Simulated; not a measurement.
# PbF₄: crystal structure

PbF₄ in the tetragonal space group I4/mmm; a = 4.317 Å and c = 8.317 Å. Cell and atoms were relaxed with PBEsol.

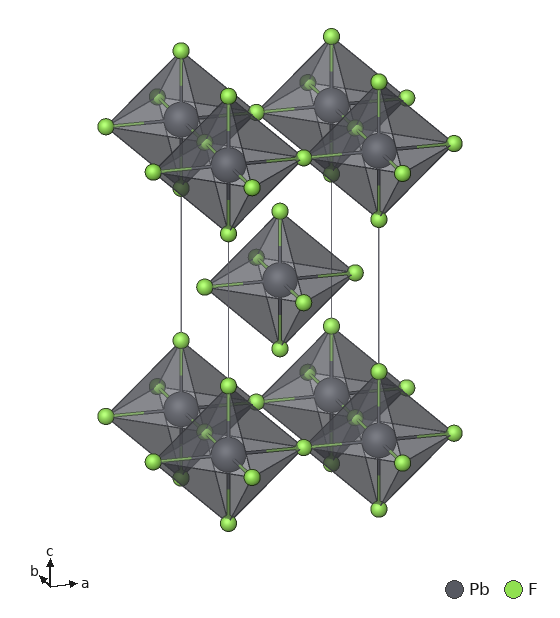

The Pb atoms sit inside the shaded polyhedra. Thin lines mark the conventional cell. Atoms beyond the cell are drawn where they complete the neighbours of those inside.

Around each Pb lie six F, at the corners of a distorted octahedron, two at 1.97 Å and four at 2.16 Å. The PbF₆ octahedra share corners with one another. The bonds drawn link the atoms into layers; none run from one layer to the next.

The conventional cell holds 2 formula units in 155.0 Å³, which makes a density of 6.07 g/cm³. The run says nothing on whether this crystal structure is the stable one.

Measured cost: 1.9 min on 1 thread of Arm Neoverse V1, shared host (cell relaxation, PBEsol, PbF4, 5 atoms, k-mesh 9×9×9, cutoff 420 eV).
